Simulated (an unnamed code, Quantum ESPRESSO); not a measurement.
# BaF2 (Frankdicksonite): Raman and infrared activity, part 3 of 3

Which lines does BaF2 (Frankdicksonite) show in Raman and infrared spectra?

Quantum ESPRESSO 8.0 development, patched; DFT LDA, scalar-relativistic, plane waves, PseudoDojo norm-conserving pseudopotentials.

So far, mean static dielectric tensor (ions relaxed, fixed cell): step 6 (modes with the sum rule) 7.43.

## (10) The same in the unnamed code

The same cell goes through another code at the same cutoff. The files are of one family, but the unnamed code's library holds files of its own making for some heavy elements, so those for Ba may differ. Its k mesh is centred on Γ.

This step: DFT LDA, scalar-relativistic, plane waves, norm-conserving pseudopotentials of its library (PseudoDojo's, some remade) (unnamed code).

Input file input.yaml:

```yaml
crystal:
  lattice:
    - [-3.029967807, 0.0, 3.029967807]
    - [0.0, 3.029967807, 3.029967807]
    - [-3.029967807, 3.029967807, 0.0]
  atoms:
    - { symbol: Ba, position: [0.0, 0.0, 0.0] }
    - { symbol: F, position: [0.75, 0.75, 0.75] }
    - { symbol: F, position: [0.25, 0.25, 0.25] }
kpoints:
  mp_grid: { grid: [8, 8, 8] }
hamiltonian:
  xc: lda
  pseudopotentials: { kind: nc, accuracy: standard }
scf:
  occupations: { method: fixed }
output:
  eigenvalues: true
basis:
  ecutwfc: 1142.878
phonons:
  method: dfpt
  dielectric: true
  rigid_motions: translations
  raman: true
```

Run with:

```console
dft run input.yaml --threads 4 --pin off --max-ram 8192MiB --backend cpu --events-out ev --progress --plain --runs-dir out
```

Output:

```text
Warning: basis.ecutwfc = 1142.878 eV is below the records' recommended 1142.878222 eV, and the density's cutoff is lower with it unless basis.ecutrho_ratio is high enough to keep the records' density cutoff: compare with a run at a higher cutoff
Engine: dft, aarch64-unknown-linux-gnu
Pseudopotentials: kind: nc
Pseudopotential: Ba, nc, valence charge 10, recommended cutoff 770 eV (normal), Ba.nc.paw (PseudoDojo's, or run here from an input of PseudoDojo's; its table is named by hamiltonian.pseudopotentials.accuracy)
Pseudopotential: F, nc, valence charge 7, recommended cutoff 1142.878222 eV (normal), F.nc.paw (PseudoDojo's, or run here from an input of PseudoDojo's; its table is named by hamiltonian.pseudopotentials.accuracy)
Functional definition: SPW92
  exchange = slater_x
  correlation = pw_c
Crystal: 3 atoms, lattice volume = 55.634 Å³
Basis set: ecut = 1142.878 eV, 4909 PW (Γ), exchange–correlation on 96×96×96 points (8 copies of the dense FFT grid, shifted against one another)
Bands: 16, of which v1, the nominal top of the filled ones, is band 12 counted from 1 (11 counted from 0)
Symmetry: 48 space group operations
k-points: 95 of 512 (irreducible under 4 space group operations, time reversal used)
Non-local potential: Ba, projectors of the file, l = 0: 2, l = 1: 2, l = 2: 2, l = 3: 2
Non-local potential: F, projectors of the file, l = 0: 2, l = 1: 2, l = 2: 1
Initial density: superposition of atomic densities (chi_scale 0.1, normalization cell, long waves kept (reshape's long-wave potential 0.00 eV rms))
Initial wavefunctions: pseudopotential atomic-orbital guess
Functional: x = slater, c = lda
SCF iter   1: F=—  HF=-2111.866194 eV  |F-HF|=—  |Δ(HF+E_count)|=         —  Δρ=1.44e-1  dr2=1.03e1  ethr=3.10e-3  ⟨swp⟩=8.5  Hψ=11678  notcnv=0  defer=158
preconditioner: auto → none  [insulator: Δε(μ)=4.800 eV  Ē_g=13.947 eV  n_scr=14 (ndim 8)  ℏωp=23.4 eV  f_vac=0.000  ε∞_Penn≈3.8]
SCF iter   2: F=—  HF=-2109.831553 eV  |F-HF|=—  |Δ(HF+E_count)|=    2.03e0  Δρ=9.77e-2  dr2=3.52e0  ethr=3.10e-3  ⟨swp⟩=6.0  Hψ=5947  notcnv=0  defer=138
SCF iter   3: F=—  HF=-2108.803372 eV  |F-HF|=—  |Δ(HF+E_count)|=    1.03e0  Δρ=1.14e-2  dr2=1.08e-1  ethr=3.10e-3  ⟨swp⟩=2.8  Hψ=3432  notcnv=0  defer=142
SCF iter   4: F=—  HF=-2108.780304 eV  |F-HF|=—  |Δ(HF+E_count)|=   2.31e-2  Δρ=5.72e-3  dr2=1.29e-2  ethr=4.49e-4  ⟨swp⟩=3.7  Hψ=3534  notcnv=0  defer=179
SCF iter   5: F=—  HF=-2108.777855 eV  |F-HF|=—  |Δ(HF+E_count)|=   2.45e-3  Δρ=1.08e-3  dr2=4.13e-4  ethr=5.37e-5  ⟨swp⟩=3.1  Hψ=2673  notcnv=0  defer=183
SCF iter   6: F=—  HF=-2108.777765 eV  |F-HF|=—  |Δ(HF+E_count)|=   8.91e-5  Δρ=7.84e-5  dr2=1.40e-6  ethr=1.72e-6  ⟨swp⟩=2.1  Hψ=2671  notcnv=0  defer=183
SCF iter   7: F=—  HF=-2108.777706 eV  |F-HF|=—  |Δ(HF+E_count)|=   5.96e-5  Δρ=5.60e-5  dr2=1.31e-6  ethr=5.85e-9  ⟨swp⟩=3.2  Hψ=3369  notcnv=0  defer=179
SCF iter   8: F=—  HF=-2108.777705 eV  |F-HF|=—  |Δ(HF+E_count)|=   3.23e-7  Δρ=1.69e-5  dr2=1.24e-7  ethr=5.47e-9  ⟨swp⟩=2.0  Hψ=2094  notcnv=0  defer=179
SCF iter   9: F=—  HF=-2108.777705 eV  |F-HF|=—  |Δ(HF+E_count)|=   3.54e-8  Δρ=3.13e-6  dr2=3.86e-9  ethr=5.19e-10  ⟨swp⟩=2.0  Hψ=2082  notcnv=0  defer=179
SCF iter  10: F=-2108.777705 eV  HF=-2108.777705 eV  |F-HF|=2.50e-11  |Δ(HF+E_count)|=  7.85e-10  Δρ=3.45e-7  dr2=3.09e-11  ethr=1.00e-12  ⟨swp⟩=20.1  Hψ=21916  notcnv=0
SCF 1 converged in 10 iterations: F = -2108.777705 eV  dr2 = 3.09e-11
DFPT response loops at Γ: preconditioner auto → none (the input reference at scf.mixing.eps_inf says where Resta's filter doesn't serve); β = 0.50; Broyden in place of MSR1
── the response to a field inside a basis, on 8×8×8 k-points: an SCF that follows is theirs, and a resumed run solves both again ──
Bands: 13, of which v1, the nominal top of the filled ones, is band 12 counted from 1 (11 counted from 0)
k-points: 60 of 512 (irreducible under 12 space group operations)
Initial density: handed on by an earlier stage of this run
Initial wavefunctions: pseudopotential atomic-orbital guess (no wavefunctions were taken with the density)
Eigensolver: Dense (60 Hₖ)
SCF iter   1: F=—  HF=-2108.773213 eV  |F-HF|=—  |Δ(HF+E_count)|=         —  Δρ=1.15e-4  dr2=6.42e-7  ethr=1.00e-1
preconditioner: auto → none  [insulator: Δε(μ)=6.862 eV  Ē_g=15.100 eV  n_scr=14 (ndim 8)  ℏωp=24.4 eV  f_vac=0.119  ε∞_Penn≈3.6]
SCF iter   2: F=—  HF=-2108.773214 eV  |F-HF|=—  |Δ(HF+E_count)|=   1.31e-6  Δρ=5.76e-5  dr2=1.61e-7  ethr=2.68e-9
SCF iter   3: F=—  HF=-2108.773215 eV  |F-HF|=—  |Δ(HF+E_count)|=   4.48e-7  Δρ=5.48e-6  dr2=1.05e-8  ethr=6.69e-10
SCF iter   4: F=-2108.773215 eV  HF=-2108.773215 eV  |F-HF|=2.09e-11  |Δ(HF+E_count)|=   2.91e-9  Δρ=4.99e-7  dr2=5.47e-11  ethr=4.40e-11
SCF 1 converged in 4 iterations: F = -2108.773215 eV  dr2 = 5.47e-11
DFPT response loops at Γ: mixed as the last ones told, above
DFPT response loops at Γ: mixed as the last ones told, above
DFPT response loops at Γ: mixed as the last ones told, above
SCF converged after 10 iterations
Free energy (F): -2108.777705 eV
Harris-Foulkes:  -2108.777705 eV  (|F-HF|=2.50e-11)
Internal energy: -2108.777705 eV  (E = F + TS)
E sigma→0 (E₀):  -2108.777705 eV
Fermi energy:    3.430003 eV
--- Per-component energies (eV) ---
  E_band       = -91.858405
  E_kinetic    = 1059.667851
  E_local      = -1730.523471  (includes V_loc(G=0)·N_el)
  E_nonlocal   = -39.130696
  E_hartree    = 548.792069
  E_xc         = -475.360199
  E_vxc        = -479.456024  (∫ρ·V_xc dr)
  E_ewald      = -1472.223259
  E_smearing   = -0.000000  (= −TS)
  E_closure    = 0.000000  (closes the sum)
  Σ components = -2108.777705   (vs F -2108.777705, Δ=0.00e0)
--- Band table (eV; the first three rows and the last of 95) ---
  k-point 0: bands = [... 8 lower, 1.6715, 3.2722, 3.2722, 3.2722, 10.1817, 12.8718, 12.8718, 15.3931]
  k-point 1: bands = [... 8 lower, 1.8712, 3.1525, 3.2552, 3.2552, 10.5574, 12.8499, 12.8499, 15.1675]
  k-point 2: bands = [... 8 lower, 2.3470, 2.9155, 3.2288, 3.2288, 11.3975, 12.8287, 12.8287, 14.6045]
  k-point 94: bands = [... 8 lower, 2.9557, 3.1486, 3.1486, 3.1667, 10.6185, 12.7752, 14.6292, 15.8318]
--- Phonons (Γ-DFPT): 2 representative perturbations + reference, on 95 of 512 k-points (Σ response iterations 6) ---
  k mesh reduced under 4 symmetry operations, with k and −k counted as one. Each operation leaves every solved perturbation unchanged. A smaller set is not considered because the run solves the response to a homogeneous field
  ASR residual: 9.448e-4 → 0.000e0 eV/Å²; symmetrization residual: 2.876e-6 eV/Å²
  ASR residual per site (eV/Å²): 1.02e-5 9.45e-4 9.45e-4
  Γ frequencies (cm⁻¹): 0.00 0.00 0.00 194.80 194.80 194.80 251.26 251.26 251.26
  ε∞ (high-frequency dielectric tensor):
        2.455943    -0.000000     0.000000
        0.000000     2.455943     0.000000
        0.000000     0.000000     2.455943
  ε⁰ (static dielectric tensor: ions relaxed, cell fixed):
        7.887174     0.000000    -0.000000
        0.000000     7.887174     0.000000
       -0.000000     0.000000     7.887174
  ε⁰ − ε∞ (ionic part):
        5.431230     0.000000    -0.000000
        0.000000     5.431230     0.000000
       -0.000000     0.000000     5.431230
  softest optical mode at Γ: 194.80 cm⁻¹; the repairs (sum rule, projections) moved no ω² at Γ by more than (3.73 cm⁻¹)²
  Born effective charges Z* (e; rows j = field, columns β = displacement):
    site 0:
         2.63349    0.00000    0.00000
         0.00000    2.63349    0.00000
        -0.00000    0.00000    2.63349
    site 1:
        -1.31675   -0.00000   -0.00000
        -0.00000   -1.31675   -0.00000
         0.00000   -0.00000   -1.31675
    site 2:
        -1.31675   -0.00000   -0.00000
        -0.00000   -1.31675   -0.00000
         0.00000   -0.00000   -1.31675
  Z* charge neutrality: 2.970e-5 e pre-enforcement
  k-mesh period / interband length: 34.3 Å / 0.95 Å = 36.07 at k = (0.0000, 0.0000, 0.0000), direct gap 6.910 eV — 14 or more, which is no proof of convergence
  Raman tensors (in the event stream and the table raman_tensors.tsv): an entry may err by 5.7e-4 Å², one of the second-order susceptibility by 2.7e-20 pm/V (basis, points and sum rule); their sum over the sites missed zero by 5.551e-17 Å² ahead of its enforcement
  optical modes at Γ without the LO–TO term, one row a degenerate level:
      ω (cm⁻¹)  modes    IR ((D/Å)²/amu)  static Raman (Å⁴/amu)  depolarisation
        194.80      3            16.1282                 0.0000               —
        251.26      3             0.0000                 7.1710           0.750
  optical modes at Γ + LO–TO along q̂ = [1.0000, 0.0000, 0.0000]:
      ω (cm⁻¹)  modes    IR ((D/Å)²/amu)  static Raman (Å⁴/amu)  depolarisation
        194.80      2            10.7521                 0.0000               —
        251.26      3             0.0000                 7.1710           0.750
        349.09      1             5.3761                 0.0000               —
  optical modes at Γ + LO–TO along q̂ = [0.0000, 1.0000, 0.0000]:
      ω (cm⁻¹)  modes    IR ((D/Å)²/amu)  static Raman (Å⁴/amu)  depolarisation
        194.80      2            10.7521                 0.0000               —
        251.26      3             0.0000                 7.1710           0.750
        349.09      1             5.3761                 0.0000               —
  optical modes at Γ + LO–TO along q̂ = [0.0000, 0.0000, 1.0000]:
      ω (cm⁻¹)  modes    IR ((D/Å)²/amu)  static Raman (Å⁴/amu)  depolarisation
        194.80      2            10.7521                 0.0000               —
        251.26      3             0.0000                 7.1710           0.750
        349.09      1             5.3761                 0.0000               —
```

Elapsed: 4 min, on 4 threads of Arm Neoverse V1, shared host; peak memory 1.8 GiB; 15 min of CPU time.

This step gave:

- gap on the k-mesh: 6.752 eV
- sum-rule residual before enforcement: 9.45e-4 eV/Å²
- miss of the charge sum rule: 2.97e-5 e
- highest optical zone-centre mode (no LO-TO term): 251.3 cm⁻¹
- lowest optical zone-centre mode: 194.8 cm⁻¹
- mean high-frequency dielectric constant: 2.456
- largest Born charge in size (third of the trace): 2.634 e
- mean static dielectric constant: 7.887
- highest mode moved by the LO-TO term: 349.1 cm⁻¹

Transverse modes. Lines of the infrared spectrum (strongest = 100):

| position (cm⁻¹) | label | IR intensity ((D/Å)²/amu), degenerate modes summed, relative |
| --- | --- | --- |
| 195 | T1u | 100 |
| 251 | T2g | 0.0 |

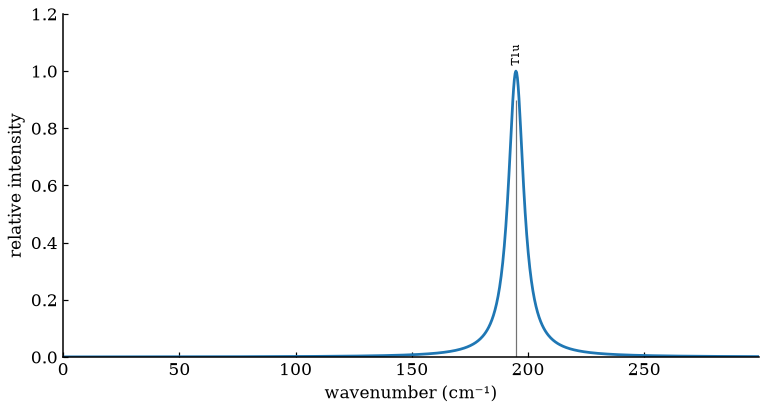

The infrared spectrum, broadened with Lorentzians of width 8 cm⁻¹; bars mark the lines.

Activity x (w_L - w)^4 (n + 1)/w, 532 nm, 300 K. Raman lines, with heights relative to the strongest:

| position (cm⁻¹) | label | Stokes intensity, strongest 100 |
| --- | --- | --- |
| 195 | T1u | 0.0 |
| 251 | T2g | 100 |

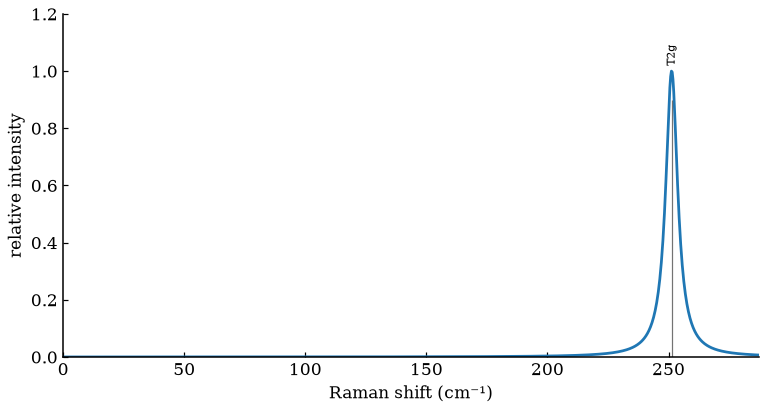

The Raman spectrum, broadened with Lorentzians of width 6 cm⁻¹; bars mark the lines.

## (11) The two compared: QE PseudoDojo and the unnamed code, library NC

Numbers from this step:

```yaml
root_mean_square_difference: 7.45 cm⁻¹
largest_difference: 7.5 cm⁻¹
```

Optical modes, paired by symmetry label. Frequencies side by side, by row:

| q (reciprocal lattice) | mode | QE PseudoDojo (cm⁻¹) | unnamed code, library NC (cm⁻¹) |
| --- | --- | --- | --- |
| 0 0 0 | 4 | 202.2 | 194.8 |
| 0 0 0 | 5 | 202.2 | 194.8 |
| 0 0 0 | 6 | 202.2 | 194.8 |
| 0 0 0 | 7 | 258.8 | 251.3 |
| 0 0 0 | 8 | 258.8 | 251.3 |
| 0 0 0 | 9 | 258.8 | 251.3 |

The two runs side by side. Further quantities:

| quantity | QE PseudoDojo | unnamed code, library NC |
| --- | --- | --- |
| mean ε∞ | 2.449 | 2.456 |
| largest Born charge in size (e; the first before, the second after the charge sum rule) | 2.618 | 2.634 |
| summed IR intensity ((D/Å)²/amu) | 15.93 | 16.13 |
| summed Raman activity (Å⁴/amu) | 6.64 | 7.17 |

At the zone centre the largest difference (acoustic modes at Γ apart) is 3 % of the highest mode; the summed Raman activity differs by 7.4 %.

## (12) Outcome

```yaml
space_group_after_relaxation: Fm-3m
volume_per_atom: 18.5 Å³
gap_on_the_k_mesh: 6.71 eV
highest_optical_zone_centre_mode_no_lo_to_term: 258.8 cm⁻¹
lowest_optical_zone_centre_mode: 202.2 cm⁻¹
highest_mode_moved_by_the_lo_to_term: 352.2 cm⁻¹
mean_high_frequency_dielectric_constant: 2.45
largest_born_charge_in_size_third_of_the_trace: 2.62 e
mean_static_dielectric_constant: 7.43
imaginary_optical_modes_at_the_zone_centre_no_q_mesh_in_this_session: none
largest_difference_from_dft_library_nc: 7.5 cm⁻¹
```

What this shows: The largest Raman activity of BaF2 (Frankdicksonite) lies at 259 cm⁻¹ and the strongest infrared line at 202 cm⁻¹ (transverse modes). At the LDA level the optical modes of BaF2 (Frankdicksonite) at the zone centre (no LO-TO term) run from 202 to 259 cm⁻¹. Along the directions run, the highest mode that the macroscopic field moves lies at 352 cm⁻¹. Lattice motion raises the mean dielectric constant from 2.449 to 7.430. The Born charge of Ba is 2.618 e against a formal charge of +2, somewhat above it. Of the 6 optical modes, 3 are infrared active alone and 3 are Raman active alone; inversion symmetry keeps the two sets apart. QE PseudoDojo and the unnamed code, library NC differ by 7.5 cm⁻¹ in the root mean square and by 7.5 cm⁻¹ at most, 2.9 % of the highest mode compared (acoustic modes at Γ left out); the two use different potentials, and the cell was not relaxed for the second set. These are harmonic frequencies at zero temperature: anharmonic shifts and linewidths and thermal expansion are left out. Spin-orbit coupling is left out, which can matter for the heavy elements here. The total energies of the two programs lie far apart, so at least one potential file in the unnamed code's library differs from the published one read by the first program. The build is a development version in which the Raman tensors of release 7.5 are mended; dynmat.x leaves out the electro-optic term of LO lines.

[Host names and launcher messages were left out of these logs when they were recorded.]

[Logs are printed without paths, hosts, clocks, repeated set-up lines and the standing remarks that a program may print on its own settings, such as how far it seeks lower states.]

[Hosts, paths, dates, database ids (printed as entryN), source tags and the programs' standing remarks are cut or masked in the printed files.]
